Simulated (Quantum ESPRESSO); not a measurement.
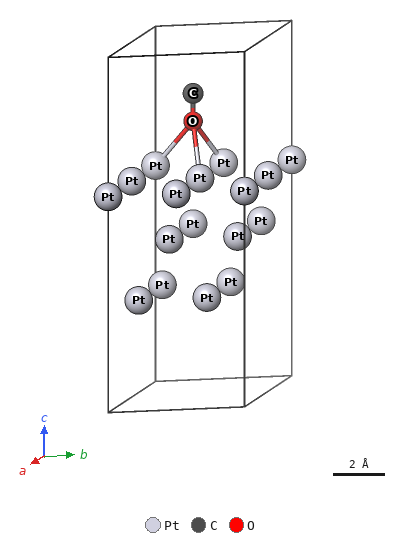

*The structure as given in the input (ball-and-stick view of the cell of the calculation, with the vacuum cut short, seen slightly off an axis; bonded neighbours outside the cell are drawn too). An atom can appear more than once, as a periodic image.*

**Pt₁₂CO: geometry relaxation (part 1 of 4)**

The run: geometry relaxation of Pt₁₂CO (slab, 14 atoms in the cell). Method and program: Kohn-Sham DFT of a periodic cell, LDA, JTH 2.0 LDA, no spin polarisation (Quantum ESPRESSO 7.5).

The structure derives from an entry of the Crystallography Open Database.

Output:
```
This program is part of the open-source Quantum ESPRESSO suite
     for quantum simulation of materials; please cite
         "P. Giannozzi et al., J. Phys.:Condens. Matter 21 395502 (2009);
         "P. Giannozzi et al., J. Phys.:Condens. Matter 29 465901 (2017);
         "P. Giannozzi et al., J. Chem. Phys. 152 154105 (2020);
          URL
     in publications or presentations arising from this work. More details at

     Presently no symmetry can be used with electric field

     file C.LDA_PW-JTH.UPF: wavefunction(s)  0S 2P 0P renormalized
     file O.LDA_PW-JTH.UPF: wavefunction(s)  0S 2P 0P renormalized
     file Pt.LDA_PW-JTH.UPF: wavefunction(s)  6S 0S 6P 0P 5D 0D renormalized

     Subspace diagonalization in iterative solution of the eigenvalue problem:
     a serial algorithm will be used

     --------------------
     sticks:   dense  smooth     PW     G-vecs:    dense   smooth      PW
     Min         513     342    101                79523    43264    6971
     Max         514     343    103                79540    43275    6972
     Sum        2053    1369    409               318113   173075   27885

     Using Slab Decomposition

     bravais-lattice index     =            0
     lattice parameter (alat)  =       8.0000  a.u.
     unit-cell volume          =    4242.5348 (a.u.)^3
     number of atoms/cell      =           14
     number of atomic types    =            3
     number of electrons       =       130.00
     number of Kohn-Sham states=           82
     kinetic-energy cutoff     =      45.0000  Ry
     charge density cutoff     =     270.0000  Ry
     scf convergence threshold =      2.8E-07
     mixing beta               =       0.3000
     number of iterations used =            8  local-TF  mixing
     energy convergence thresh.=      1.0E-04
     force convergence thresh. =      2.0E-03
     Exchange-correlation= SLA PW NOGX NOGC
                           (   1   4   0   0   0   0   0)
     nstep                     =           50

     celldm(1)=   8.000000  celldm(2)=   0.000000  celldm(3)=   0.000000
     celldm(4)=   0.000000  celldm(5)=   0.000000  celldm(6)=   0.000000

     crystal axes: (cart. coord. in units of alat)
               a(1) = (   1.308110  -0.000000   0.000000 )
               a(2) = (  -0.654055   1.132857  -0.000000 )
               a(3) = (   0.000000   0.000000   5.591600 )

     reciprocal axes: (cart. coord. in units 2 pi/alat)
               b(1) = (  0.764462  0.441362 -0.000000 )
               b(2) = (  0.000000  0.882724 -0.000000 )
               b(3) = (  0.000000  0.000000  0.178840 )

     PseudoPot. # 1 for C  read from file:
     C.LDA_PW-JTH.UPF
     Pseudo is Projector augmented-wave + core cor, Zval =  4.0
     Generated using ATOMPAW code
     Shape of augmentation charge: SINC**2
     Using radial grid of  920 points,  4 beta functions with:
                l(1) =   0
                l(2) =   0
                l(3) =   1
                l(4) =   1
     Q(r) pseudized with 0 coefficients

     PseudoPot. # 2 for O  read from file:
     O.LDA_PW-JTH.UPF
     Pseudo is Projector augmented-wave + core cor, Zval =  6.0
     Generated using ATOMPAW code
     Shape of augmentation charge: SINC**2
     Using radial grid of  943 points,  4 beta functions with:
                l(1) =   0
                l(2) =   0
                l(3) =   1
                l(4) =   1
     Q(r) pseudized with 0 coefficients

     PseudoPot. # 3 for Pt read from file:
     Pt.LDA_PW-JTH.UPF
     Pseudo is Projector augmented-wave + core cor, Zval = 10.0
     Generated using ATOMPAW code
     Shape of augmentation charge: SINC**2
     Using radial grid of 1126 points,  6 beta functions with:
                l(1) =   0
                l(2) =   0
                l(3) =   1
                l(4) =   1
                l(5) =   2
                l(6) =   2
     Q(r) pseudized with 0 coefficients

     atomic species   valence    mass     pseudopotential
     C                 4.00    12.01100     C ( 1.00)
     O                 6.00    15.99900     O ( 1.00)
     Pt9              10.00   195.08400     Pt( 1.00)

     No symmetry found

   Cartesian axes

     site n.     atom                  positions (alat units)
         1        Pt9    tau(   1) = (   0.3270276   0.1888095   1.8897261  )
         2        Pt9    tau(   2) = (  -0.0000000   0.7552379   1.8897261  )
         3        Pt9    tau(   3) = (   0.9810828   0.1888095   1.8897261  )
         4        Pt9    tau(   4) = (   0.6540552   0.7552379   1.8897261  )
         5        Pt9    tau(   5) = (   0.6540552   0.3776189   2.4237599  )
         6        Pt9    tau(   6) = (   0.3270276   0.9440473   2.4237599  )
         7        Pt9    tau(   7) = (   0.0000000   0.3776189   2.4237599  )
         8        Pt9    tau(   8) = (  -0.3270276   0.9440473   2.4237599  )
         9        Pt9    tau(   9) = (  -0.3270276   0.5664284   2.9577937  )
        10        Pt9    tau(  10) = (   0.0000000   0.0000000   2.9577937  )
        11        Pt9    tau(  11) = (   0.3270276   0.5664284   2.9577937  )
        12        Pt9    tau(  12) = (   0.6540552   0.0000000   2.9577937  )
        13        C      tau(  13) = (   0.0000000   0.3776189   3.6924248  )
        14        O      tau(  14) = (   0.0000000   0.3776189   3.4207766  )

     number of k points=    10  Fermi-Dirac smearing, width (Ry)=  0.0147
                       cart. coord. in units 2pi/alat
        k(    1) = (   0.0000000   0.0000000   0.0000000), wk =   0.1250000
        k(    2) = (   0.0000000   0.2206810   0.0000000), wk =   0.2500000
        k(    3) = (   0.0000000  -0.4413621   0.0000000), wk =   0.1250000
        k(    4) = (   0.1911154   0.1103405   0.0000000), wk =   0.2500000
        k(    5) = (   0.1911154   0.3310215   0.0000000), wk =   0.2500000
        k(    6) = (   0.1911154  -0.3310215   0.0000000), wk =   0.2500000
        k(    7) = (   0.1911154  -0.1103405   0.0000000), wk =   0.2500000
        k(    8) = (  -0.3822308  -0.2206810   0.0000000), wk =   0.1250000
        k(    9) = (  -0.3822308  -0.0000000   0.0000000), wk =   0.2500000
        k(   10) = (  -0.3822308  -0.6620431   0.0000000), wk =   0.1250000

     Dense  grid:   318113 G-vectors     FFT dimensions: (  60,  60, 240)

     Smooth grid:   173075 G-vectors     FFT dimensions: (  45,  45, 192)
     Real space treatment of Q(r)

     Check: negative core charge=   -0.000004

     Initializing real-space augmentation for DENSE grid
     Message from routine real_space_q:
     integrated real space q too different from target q
     Largest difference:   0.000580 for atom type # 2

     Initial potential from superposition of free atoms

     starting charge     129.9984, renormalised to     130.0000

     negative rho (up, down):  9.061E-04 0.000E+00

     Adding external electric field

     Computed dipole along edir(3) :
        Dipole               -0.0007 Ry au,         -0.0019 Debye
        Dipole field         -0.0000 Ry au,

        Potential amp.        0.0002 Ry
        Total length         42.8451 bohr

     Starting wfcs are  232 randomized atomic wfcs
     Checking if some PAW data can be deallocated...

     Self-consistent Calculation

     iteration #  1     ecut=    45.00 Ry     beta= 0.30
     Davidson diagonalization with overlap
     ethr =  1.00E-02,  avg # of iterations =  3.4

     Threshold (ethr) on eigenvalues was too large:
     Diagonalizing with lowered threshold

     Davidson diagonalization with overlap
     ethr =  7.35E-04,  avg # of iterations =  5.3

     negative rho (up, down):  3.119E-03 0.000E+00

     Adding external electric field

     Computed dipole along edir(3) :
        Dipole                0.0295 Ry au,          0.0750 Debye
        Dipole field          0.0001 Ry au,

        Potential amp.       -0.0075 Ry
        Total length         42.8451 bohr

     total energy              =   -8780.51161438 Ry
     estimated scf accuracy    <       1.12468584 Ry

     iteration #  2     ecut=    45.00 Ry     beta= 0.30
     Davidson diagonalization with overlap
     ethr =  8.65E-04,  avg # of iterations =  1.4

     negative rho (up, down):  7.713E-03 0.000E+00

     Adding external electric field

     Computed dipole along edir(3) :
        Dipole                0.0736 Ry au,          0.1870 Debye
        Dipole field          0.0002 Ry au,

        Potential amp.       -0.0187 Ry
        Total length         42.8451 bohr

     total energy              =   -8780.35900129 Ry
     estimated scf accuracy    <       0.47397060 Ry

     iteration #  3     ecut=    45.00 Ry     beta= 0.30
     Davidson diagonalization with overlap
     ethr =  3.65E-04,  avg # of iterations =  4.4

     negative rho (up, down):  7.456E-03 0.000E+00

     Adding external electric field

     Computed dipole along edir(3) :
        Dipole                0.0976 Ry au,          0.2480 Debye
        Dipole field          0.0003 Ry au,

        Potential amp.       -0.0248 Ry
        Total length         42.8451 bohr

     total energy              =   -8780.40998007 Ry
     estimated scf accuracy    <       0.06186432 Ry

     iteration #  4     ecut=    45.00 Ry     beta= 0.30
     Davidson diagonalization with overlap
     ethr =  4.76E-05,  avg # of iterations =  7.8

     negative rho (up, down):  6.196E-03 0.000E+00

     Adding external electric field

     Computed dipole along edir(3) :
        Dipole                0.1062 Ry au,          0.2698 Debye
        Dipole field          0.0003 Ry au,

        Potential amp.       -0.0269 Ry
        Total length         42.8451 bohr

     total energy              =   -8780.42518597 Ry
     estimated scf accuracy    <       0.01459429 Ry

     iteration #  5     ecut=    45.00 Ry     beta= 0.30
     Davidson diagonalization with overlap
     c_bands:  1 eigenvalues not converged
     c_bands:  1 eigenvalues not converged
     c_bands:  1 eigenvalues not converged
     ethr =  1.12E-05,  avg # of iterations =  9.7

     negative rho (up, down):  5.098E-03 0.000E+00

     Adding external electric field

     Computed dipole along edir(3) :
        Dipole                0.1247 Ry au,          0.3170 Debye
        Dipole field          0.0004 Ry au,

        Potential amp.       -0.0317 Ry
        Total length         42.8451 bohr

     total energy              =   -8780.42161765 Ry
     estimated scf accuracy    <       0.00589631 Ry

     iteration #  6     ecut=    45.00 Ry     beta= 0.30
     Davidson diagonalization with overlap
     ethr =  4.54E-06,  avg # of iterations =  6.4

     negative rho (up, down):  4.914E-03 0.000E+00

     Adding external electric field

     Computed dipole along edir(3) :
        Dipole                0.1282 Ry au,          0.3260 Debye
        Dipole field          0.0004 Ry au,

        Potential amp.       -0.0325 Ry
        Total length         42.8451 bohr

     total energy              =   -8780.42387057 Ry
     estimated scf accuracy    <       0.00166518 Ry

     iteration #  7     ecut=    45.00 Ry     beta= 0.30
     Davidson diagonalization with overlap
     c_bands:  1 eigenvalues not converged
     c_bands:  1 eigenvalues not converged
     ethr =  1.28E-06,  avg # of iterations =  8.2

     negative rho (up, down):  4.165E-03 0.000E+00

     Adding external electric field

     Computed dipole along edir(3) :
        Dipole                0.1358 Ry au,          0.3451 Debye
        Dipole field          0.0004 Ry au,

        Potential amp.       -0.0345 Ry
        Total length         42.8451 bohr

     total energy              =   -8780.42420646 Ry
     estimated scf accuracy    <       0.00083106 Ry

     iteration #  8     ecut=    45.00 Ry     beta= 0.30
     Davidson diagonalization with overlap
     c_bands:  1 eigenvalues not converged
     ethr =  6.39E-07,  avg # of iterations =  6.4

     negative rho (up, down):  3.637E-03 0.000E+00

     Adding external electric field

     Computed dipole along edir(3) :
        Dipole                0.1386 Ry au,          0.3524 Debye
        Dipole field          0.0004 Ry au,

        Potential amp.       -0.0352 Ry
        Total length         42.8451 bohr

     total energy              =   -8780.42435566 Ry
     estimated scf accuracy    <       0.00058304 Ry

     iteration #  9     ecut=    45.00 Ry     beta= 0.30
     Davidson diagonalization with overlap
     ethr =  4.48E-07,  avg # of iterations =  2.4

     negative rho (up, down):  3.233E-03 0.000E+00

     Adding external electric field

     Computed dipole along edir(3) :
        Dipole                0.1385 Ry au,          0.3521 Debye
        Dipole field          0.0004 Ry au,

        Potential amp.       -0.0352 Ry
        Total length         42.8451 bohr

     total energy              =   -8780.42438778 Ry
     estimated scf accuracy    <       0.00012413 Ry

     iteration # 10     ecut=    45.00 Ry     beta= 0.30
     Davidson diagonalization with overlap
     ethr =  9.55E-08,  avg # of iterations =  5.3

     negative rho (up, down):  2.669E-03 0.000E+00

     Adding external electric field

     Computed dipole along edir(3) :
        Dipole                0.1380 Ry au,          0.3509 Debye
        Dipole field          0.0004 Ry au,

        Potential amp.       -0.0350 Ry
        Total length         42.8451 bohr

     total energy              =   -8780.42446150 Ry
     estimated scf accuracy    <       0.00005116 Ry

[... 164 further cycles ...]
     iteration # 13     ecut=    45.00 Ry     beta= 0.30
     Davidson diagonalization with overlap
     ethr =  1.71E-10,  avg # of iterations =  1.0

     negative rho (up, down):  9.942E-04 0.000E+00

     Adding external electric field

     Computed dipole along edir(3) :
        Dipole               -0.0208 Ry au,         -0.0529 Debye
        Dipole field         -0.0001 Ry au,

        Potential amp.        0.0053 Ry
        Total length         42.8451 bohr

     total energy              =   -8780.47047610 Ry
     estimated scf accuracy    <       0.00000020 Ry

     iteration # 14     ecut=    45.00 Ry     beta= 0.30
     Davidson diagonalization with overlap
     ethr =  1.51E-10,  avg # of iterations =  1.0

     negative rho (up, down):  1.001E-03 0.000E+00

     Adding external electric field

     Computed dipole along edir(3) :
        Dipole               -0.0215 Ry au,         -0.0546 Debye
        Dipole field         -0.0001 Ry au,

        Potential amp.        0.0054 Ry
        Total length         42.8451 bohr

     total energy              =   -8780.47047610 Ry
     estimated scf accuracy    <       0.00000011 Ry

     iteration # 15     ecut=    45.00 Ry     beta= 0.30
     Davidson diagonalization with overlap
     ethr =  8.82E-11,  avg # of iterations =  1.7

     negative rho (up, down):  9.911E-04 0.000E+00

     Adding external electric field

     Computed dipole along edir(3) :
        Dipole               -0.0220 Ry au,         -0.0558 Debye
        Dipole field         -0.0001 Ry au,

        Potential amp.        0.0056 Ry
        Total length         42.8451 bohr

     End of self-consistent calculation

          k = 0.0000 0.0000 0.0000 ( 21599 PWs)   bands (ev):

   -22.6183  -8.3269  -7.4569  -6.5137  -6.0265  -5.6201  -5.6201  -5.6185
    -5.3901  -5.3901  -5.3820  -5.3243  -5.3243  -4.8908  -4.8908  -4.8895
    -4.7505  -4.7505  -4.7504  -3.2428  -3.2428  -3.2396  -2.8098  -2.8098
    -2.8092  -2.6600  -2.5225  -2.5225  -2.3715  -2.2317  -2.2317  -2.1981
    -2.0501  -2.0484  -2.0484  -1.9988  -1.9988  -1.4617  -1.4617  -1.4601
    -0.4304  -0.4291  -0.4291  -0.3905  -0.3905  -0.3052  -0.3052  -0.2954
     0.2240   0.2693   0.2693   0.8718   0.8718   0.8779   0.8783   0.8800
     0.8800   1.0211   1.0211   1.2821   1.2828   1.2828   1.5698   1.5703
     1.5703   1.6371   1.6376   1.6376   1.7987   2.1290   2.1290   2.1506
     3.8963   3.8963   3.9129   3.9315   3.9315   3.9406   4.6105   4.6105
     6.3483   6.6911

          k = 0.0000 0.2207 0.0000 ( 21583 PWs)   bands (ev):

   -22.6182  -7.7982  -7.4427  -5.9838  -5.6782  -5.5183  -5.3437  -5.3387
    -5.2169  -5.2142  -5.2034  -5.0185  -5.0179  -4.7670  -4.6556  -4.6551
    -4.4639  -4.2377  -4.2374  -3.2575  -3.2563  -3.1350  -3.0100  -2.8018
    -2.6461  -2.6324  -2.5939  -2.5931  -2.4817  -2.4814  -2.3139  -2.1483
    -2.1282  -2.0207  -1.9410  -1.9287  -1.8985  -1.6775  -1.6760  -1.5861
    -0.9785  -0.9766  -0.9406  -0.9048  -0.5823  -0.5784  -0.5462  -0.5157
    -0.4314  -0.3910  -0.3876  -0.1512   0.0706   0.2628   0.3867   0.3880
     0.5303   0.5447   0.5479   0.5499   0.8178   0.8870   0.8908   0.9635
     1.0406   1.1757   1.1839   1.2987   1.3001   1.5206   3.0440   3.0465
     3.5397   3.7690   3.7859   4.0552   4.5136   4.5768   5.6546   5.6635
     6.7674   7.0700

          k = 0.0000-0.4414 0.0000 ( 21632 PWs)   bands (ev):

   -22.6180  -7.4547  -6.5055  -6.5004  -5.3570  -5.3373  -5.0781  -5.0759
    -4.6523  -4.6516  -4.6365  -4.6354  -4.5631  -4.5631  -4.0087  -4.0087
    -3.7727  -3.7715  -3.6177  -3.6170  -3.2725  -3.2717  -3.2445  -3.2440
    -3.0584  -3.0578  -2.5801  -2.5794  -2.3288  -2.2794  -2.2737  -2.2279
    -2.2259  -2.0828  -2.0688  -1.8824  -1.8664  -1.8654  -1.8616  -1.8220
    -1.8109  -1.7118  -1.7115  -1.6608  -1.6389  -1.0643  -1.0638  -0.8278
    -0.8081  -0.7424  -0.7412  -0.5393  -0.5367  -0.4806  -0.4801  -0.2879
    -0.2876   0.1844   0.1890   0.2370   0.2374   0.3487   0.3830   0.8745
     0.8791   1.0719   1.0720   1.3326   1.3341   2.7121   2.7658   3.2512
     3.2529   4.0369   4.0663   4.3846   4.5772   5.6857   5.7966   6.0586
     6.0639   7.7300

          k = 0.1911 0.1103 0.0000 ( 21583 PWs)   bands (ev):

   -22.6182  -7.7982  -7.4427  -5.9838  -5.6782  -5.5183  -5.3437  -5.3387
    -5.2169  -5.2142  -5.2034  -5.0185  -5.0179  -4.7670  -4.6556  -4.6551
    -4.4639  -4.2377  -4.2374  -3.2575  -3.2563  -3.1350  -3.0100  -2.8018
    -2.6461  -2.6324  -2.5939  -2.5931  -2.4817  -2.4814  -2.3139  -2.1483
    -2.1282  -2.0207  -1.9410  -1.9287  -1.8985  -1.6775  -1.6760  -1.5861
    -0.9785  -0.9766  -0.9406  -0.9048  -0.5823  -0.5784  -0.5462  -0.5157
    -0.4314  -0.3910  -0.3876  -0.1512   0.0706   0.2628   0.3867   0.3880
     0.5303   0.5447   0.5479   0.5499   0.8178   0.8870   0.8908   0.9635
     1.0406   1.1757   1.1839   1.2987   1.3001   1.5206   3.0440   3.0465
     3.5397   3.7690   3.7859   4.0552   4.5136   4.5768   5.6546   5.6635
     6.7674   7.0712

          k = 0.1911 0.3310 0.0000 ( 21645 PWs)   bands (ev):
```

The LDA relaxation behind this (14 atoms in its input) took 41 min on 4 MPI ranks of Arm Neoverse V1. Command: `OMP_NUM_THREADS=1 mpirun -n 4 pw.x -in pw.in > pw.out`. The host was shared with other jobs.
